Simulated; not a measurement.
# Cost against accuracy in the optics of BN

Aim: to see which settings the spectrum of BN depends on, and what each costs. The cell comes from an older database entry, whose edges can differ from later determinations, mostly by under a per cent.

Main program and level: unnamed code; DFT, PBE, plane-wave PAW, default files, scalar-relativistic, independent-particle optical response without local fields.

The database entry behind the starting cell has ideal inner coordinates that were not refined, so it need not match the best structure at ambient conditions.

**1. The starting structure**

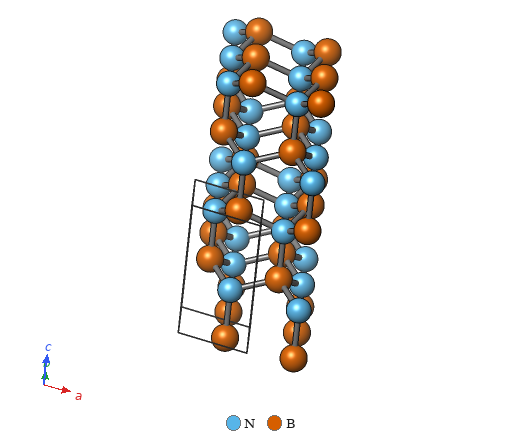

The cell as given, slightly off an axis (nitrogen blue, boron orange). 2×3×2 cells are drawn. Some periodic images of atoms are drawn too.

**2. Spectrum**

With the density converged, the vertical transitions are summed over the zone.

input.yaml

```yaml
crystal:
  lattice:
    - [2.536, 0.0, 0.0]
    - [-1.268, 2.196240424, 0.0]
    - [0.0, 0.0, 4.199]
  atoms:
    - { symbol: "N", position: [0.3333333333, 0.6666666667, 0.875] }
    - { symbol: "N", position: [0.6666666667, 0.3333333333, 0.375] }
    - { symbol: B, position: [0.3333333333, 0.6666666667, 0.5] }
    - { symbol: B, position: [0.6666666667, 0.3333333333, 0.0] }
kpoints:
  mp_grid: { grid: [10, 10, 5] }
scf:
  occupations: { method: fixed }
hamiltonian:
  xc: pbe
  pseudopotentials: { kind: paw }
output:
  optics:
    e_range: [0, 22]
    de: 0.05
    sigma: 0.15
    nscf_kmesh: { grid: [15, 15, 8] }
    bands: { spectra_wanted_up_to: 22 }
```

Run with:

```
$ dft run input.yaml --threads 4 --pin off --max-ram 8192MiB --backend cpu --events-out ev --progress --plain --runs-dir out
```

Numbers of over 12 decimals in the logs are rounded to 6 here.

Output:

```text
[...]
Crystal: 4 atoms, lattice volume = 23.387 Å³
Basis set: ecut = 420 eV, 465 PW (Γ)
Bands: 12, of which v1, the nominal top of the filled ones, is band 8 counted from 1 (7 counted from 0)
[...]
Space group: P63mc (ITA 186), of the structure as read, at distance tolerance 2.9e-5 Å
k-points: 42 of 500 (time reversal used)
[...]
preconditioner: auto → none  [insulator: Δε(μ)=5.397 eV  Ē_g=17.750 eV  n_scr=2 (ndim 8)  ℏωp=30.7 eV  f_vac=0.000  ε∞_Penn≈4.0]
[...]
SCF 1 converged in 7 iterations: F = -1084.470713 eV  dr2 = 8.34e-13
[...]
SCF converged after 7 iterations
Free energy (F): -1084.470713 eV
[...]
Fermi energy:    11.493935 eV
[...]
(head of the table of spectra)
# eps_inf(xx yy zz) = 4.651378 4.651378 4.820233
# eps_inf_bands = all
# eps_inf_summed_bands(xx yy zz) = 4.609765 4.609765 4.780379
# eps_inf_completed(xx yy zz) = 4.651378 4.651378 4.820233
# k_sum = mesh_cells
# eps2_relative_error = 0.0011
# eps_inf_relative_error = 0.0040
# f_sum_n_eff(xx yy zz) = 13.001549 13.001549 13.011359 of n_electrons = 16.000000
# f_sum_n_eff_momentum_only(xx yy zz) = 13.812362 13.812362 13.843227
# n_bands = 25
# n_bands_set_by = photon_energy
# valid_up_to_ev = 31.455989
# evaluated_top_ev = 58.400000
# all_electron_strengths = true
# band_completion = completed
# lanczos_steps = 5
# wanted_up_to_ev = 22.000000
# change_inside_cells = 0.0003 (estimated)
```

It took 11 s on 4 threads of Arm Neoverse V2, shared host; peak memory 0.66 GiB.

This step gave:

| Item | Value |
| --- | --- |
| electronic dielectric constant ε∞, mean over x, y and z (by symmetry where fewer were run) | 4.708 |
| absorption onset, first axis (α over 10⁴ cm⁻¹, or the direct gap if that lies higher) | 8.477 eV |
| main peak of Im epsilon, first axis | 10.80 eV |
| least direct gap on the mesh | 8.363 eV |
| bands summed | 25 |
| spectra valid up to | 31.46 eV |
| program's estimate of the k-sum error in Im epsilon | 0.11 % |
| electrons in the f-sum | 13.00 |

The Im ε has structure finer than the step of the table below, so its rows give means over 2 eV, whole bins alone (the curve runs from 0 to 22 eV). Peaks (eV: height): E ∥ x or y 10.8: 18.0; E ∥ z 10.7: 15.4, 13.6: 9.93.

The Im ε by photon energy; means over each step:

| photon energy (eV) | E ∥ x or y | E ∥ z |
| --- | --- | --- |
| 6 | 0 | 0 |
| 8 | 0.0943 | 0.423 |
| 10 | 6.82 | 9.85 |
| 12 | 11.6 | 9.31 |
| 14 | 7.57 | 7.74 |
| 16 | 4.09 | 3.76 |
| 18 | 2.21 | 1.74 |
| 20 | 1.44 | 1.50 |

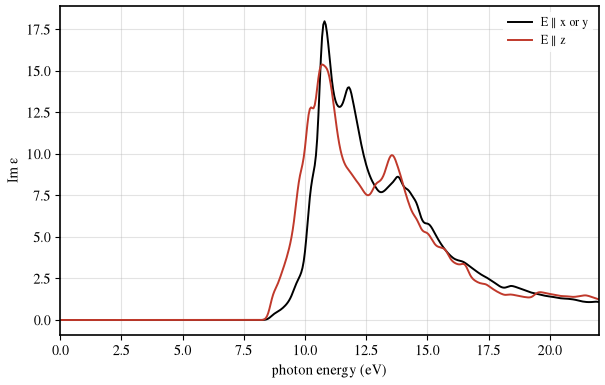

Im ε, plotted against photon energy.

**3. Sum at the mesh points, 14×14×8**

Without k·p interpolation the sum runs over the mesh points alone, as most programs do it; it is cheaper and noisier.

input.yaml: that of step 2 with these lines changed.

```diff
@@ -22,3 +22,4 @@
     sigma: 0.15
-    nscf_kmesh: { grid: [15, 15, 8] }
+    nscf_kmesh: { grid: [14, 14, 8] }
+    kdotp_interpolation: "off"
     bands: { spectra_wanted_up_to: 22 }
```

Output:

```text
[...]
Crystal: 4 atoms, lattice volume = 23.387 Å³
Basis set: ecut = 420 eV, 465 PW (Γ)
Bands: 12, of which v1, the nominal top of the filled ones, is band 8 counted from 1 (7 counted from 0)
[...]
k-points: 42 of 500 (time reversal used)
[...]
SCF 1 converged in 7 iterations: F = -1084.470713 eV  dr2 = 8.34e-13
[...]
SCF converged after 7 iterations
Free energy (F): -1084.470713 eV
[...]
Fermi energy:    11.493935 eV
[...]
(head of the table of spectra)
# eps_inf(xx yy zz) = 4.651090 4.651090 4.819928
# eps_inf_bands = all
# eps_inf_summed_bands(xx yy zz) = 4.609517 4.609517 4.780032
# eps_inf_completed(xx yy zz) = 4.651090 4.651090 4.819928
# k_sum = mesh_points (output.optics.kdotp_interpolation: off)
# eps_inf_relative_error = 0.0078
# f_sum_n_eff(xx yy zz) = 13.001705 13.001705 13.009062 of n_electrons = 16.000000
# f_sum_n_eff_momentum_only(xx yy zz) = 13.812816 13.812816 13.842369
# n_bands = 25
# n_bands_set_by = photon_energy
# valid_up_to_ev = 31.670810
# evaluated_top_ev = 57.650000
# all_electron_strengths = true
# band_completion = completed
# lanczos_steps = 5
# wanted_up_to_ev = 22.000000
```

Elapsed: 3.2 s, on 4 threads; peak memory 0.32 GiB; 11 s of CPU time.

This step gave:

```
electronic dielectric constant ε∞, mean over x, y and z (by symmetry where fewer were run) : 4.707
least direct gap on the mesh                                                               : 8.369 eV
spectra valid up to                                                                        : 31.67 eV
```

The sum runs over mesh points 0.20 Å⁻¹ apart with no interpolation, so peaks are partly noise of the mesh and static values carry its error.

The Im ε, E ∥ x or y has structure finer than the step of the table below, so its rows give means over 2 eV, whole bins alone (the curve runs from 0 to 22 eV). Peaks (eV: height): base run 10.8: 18.0; sum at the mesh points, 14×14×8 10.7: 17.0, 11.3: 18.4, 12.3: 12.7.

The runs together, line E ∥ x or y. The Im ε, E ∥ x or y by photon energy; means over each step:

| photon energy (eV) | base run | sum at the mesh points, 14×14×8 |
| --- | --- | --- |
| 6 | 0 | 0 |
| 8 | 0.0943 | 0.0905 |
| 10 | 6.82 | 6.59 |
| 12 | 11.6 | 12.0 |
| 14 | 7.57 | 7.61 |
| 16 | 4.09 | 3.98 |
| 18 | 2.21 | 2.20 |
| 20 | 1.44 | 1.45 |

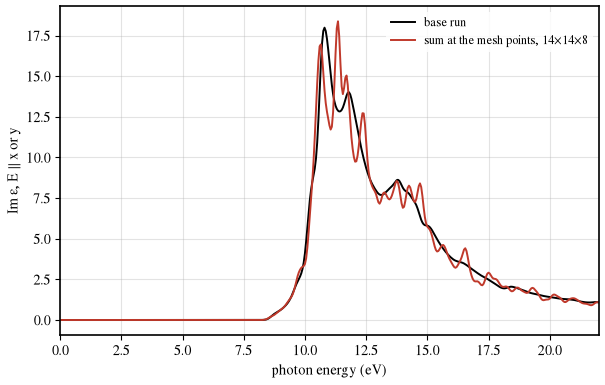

Im ε, E ∥ x or y against photon energy.

ε∞ stays at 4.71 and the least direct gap hardly moves (8.363 to 8.369 eV), in 30 % of the base run's time.

**4. Norm-conserving files**

Norm-conserving potentials need a higher cutoff and treat the core region otherwise than PAW, so they check the potentials.

This step: DFT, PBE, plane waves, norm-conserving files, scalar-relativistic, independent-particle optical response without local fields.

input.yaml: that of step 3 with these lines changed.

```diff
@@ -16,3 +16,3 @@
   xc: pbe
-  pseudopotentials: { kind: paw }
+  pseudopotentials: { kind: nc }
 output:
@@ -22,4 +22,3 @@
     sigma: 0.15
-    nscf_kmesh: { grid: [14, 14, 8] }
-    kdotp_interpolation: "off"
+    nscf_kmesh: { grid: [15, 15, 8] }
     bands: { spectra_wanted_up_to: 22 }
```

Output:

```text
[...]
Crystal: 4 atoms, lattice volume = 23.387 Å³
Basis set: ecut = 1240 eV, 2311 PW (Γ)
Bands: 12, of which v1, the nominal top of the filled ones, is band 8 counted from 1 (7 counted from 0)
[...]
k-points: 42 of 500 (time reversal used)
[...]
SCF 1 converged in 7 iterations: F = -755.808007 eV  dr2 = 4.43e-9
[...]
SCF converged after 7 iterations
Free energy (F): -755.808007 eV
[...]
Fermi energy:    11.480202 eV
[...]
(head of the table of spectra)
# eps_inf(xx yy zz) = 4.631569 4.631569 4.800196
# eps_inf_bands = all
# eps_inf_summed_bands(xx yy zz) = 4.591469 4.591469 4.761891
# eps_inf_completed(xx yy zz) = 4.631569 4.631569 4.800196
# k_sum = mesh_cells
# eps2_relative_error = 0.0012
# eps_inf_relative_error = 0.0039
# f_sum_n_eff(xx yy zz) = 12.877946 12.877946 12.892935 of n_electrons = 16.000000
# f_sum_n_eff_momentum_only(xx yy zz) = 14.302761 14.302761 14.335963
# n_bands = 25
# n_bands_set_by = photon_energy
# valid_up_to_ev = 31.450622
# evaluated_top_ev = 58.450000
# band_completion = completed
# lanczos_steps = 10
# wanted_up_to_ev = 22.000000
# change_inside_cells = 0.0003 (estimated)
```

Run time: 22 s. Hardware: 4 threads; peak memory 0.87 GiB; 86 s of CPU time.

Read-outs, printed or worked out from the files:

| Quantity | Value |
| --- | --- |
| electronic dielectric constant ε∞, mean over x, y and z (by symmetry where fewer were run) | 4.688 |
| absorption onset, first axis (α over 10⁴ cm⁻¹, or the direct gap if that lies higher) | 8.479 eV |
| least direct gap on the mesh | 8.365 eV |
| spectra valid up to | 31.45 eV |
| program's estimate of the k-sum error in Im epsilon | 0.12 % |
| electrons in the f-sum | 12.88 |

The runs together, line E ∥ x or y. The Im ε, E ∥ x or y by photon energy; read off at these points:

| photon energy (eV) | base run | norm-conserving files |
| --- | --- | --- |
| 8.0 | 0 | 0 |
| 9.0 | 0.615 | 0.616 |
| 10.0 | 4.10 | 4.19 |
| 10.8 | 18.0 | 17.9 |
| 11.0 | 15.9 | 15.9 |
| 12.0 | 12.9 | 12.8 |
| 13.0 | 7.78 | 7.75 |
| 14.0 | 8.14 | 8.09 |
| 15.0 | 5.80 | 5.76 |
| 16.0 | 3.80 | 3.78 |
| 17.0 | 2.94 | 2.92 |
| 18.0 | 2.00 | 1.99 |
| 19.0 | 1.78 | 1.77 |
| 20.0 | 1.42 | 1.40 |
| 21.0 | 1.23 | 1.22 |
| 22.0 | 1.09 | 1.07 |

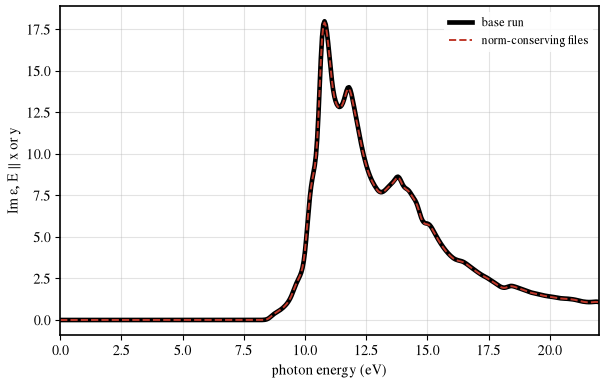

Im ε, E ∥ x or y against photon energy.

ε∞ goes from 4.71 to 4.69, the least direct gap hardly moves (8.363 to 8.365 eV), the onset stays at 8.48 eV and the main peak stays at 10.8 eV, at 2.1 times the base run's time.

**5. Runs side by side**

Times are for 4 threads of Arm Neoverse V2, shared host. Results by setting:

| no. | run | electronic dielectric constant ε∞, mean over x, y and z (by symmetry where fewer were run) | least direct gap on the mesh (eV) | time | memory (GiB) |
| --- | --- | --- | --- | --- | --- |
| 1 | spectrum | 4.708 | 8.363 | 11 s | 0.66 |
| 2 | sum at the mesh points, 14×14×8 (k not converged) | 4.707 | 8.369 | 3.2 s | 0.32 |
| 3 | norm-conserving files | 4.688 | 8.365 | 22 s | 0.87 |

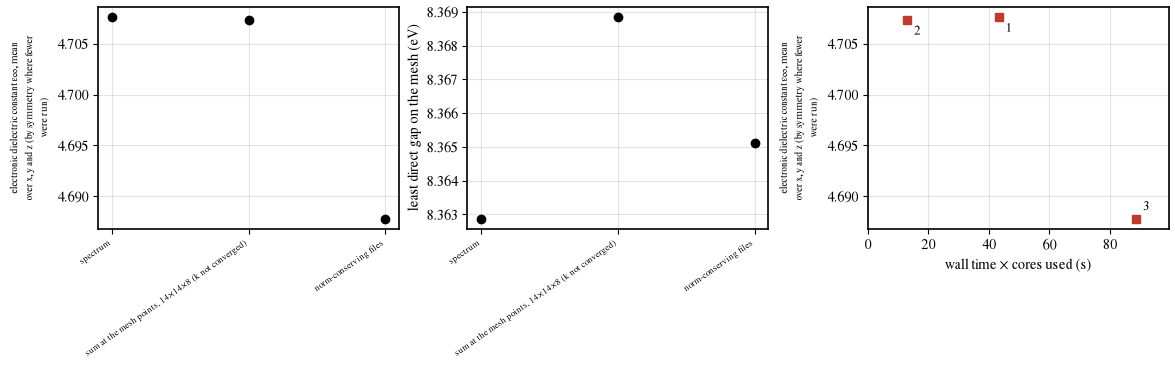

The series as plots; the last panel sets the first result against cost, with the runs numbered as in the table.

**6. Outcome**

```yaml
electronic_dielectric_constant_eps_infinity_mean_over_x_y_and_z_by_symmetry_where_fewer_were_run_independent_particles: 4.71
absorption_onset_first_axis_alpha_over_1e4_cm_minus1_or_the_direct_gap_if_that_lies_higher: 8.48 eV
main_peak_of_im_epsilon_first_axis: 10.8 eV
```

What this shows: ε∞ changes by under 1 % in “norm-conserving files” and “sum at the mesh points, 14×14×8”. The absorption coefficient passes 10⁴ cm⁻¹ at 8.48 eV, in the ultraviolet, so the visible is passed. Excitons and phonon-assisted transitions are missing, and so are local fields; PBE gaps are as a rule too small, which pulls the onset down and ε∞ up. In the base run ε includes the program's bounded estimate of what the bands above those summed add.

[Logs are printed without paths, hosts, clocks, repeated set-up lines and the standing remarks that a program may print on its own settings, such as how far it seeks lower states.]

[Hosts, paths, dates, database ids (printed as entryN), source tags and the programs' standing remarks are cut or masked in the printed files.]
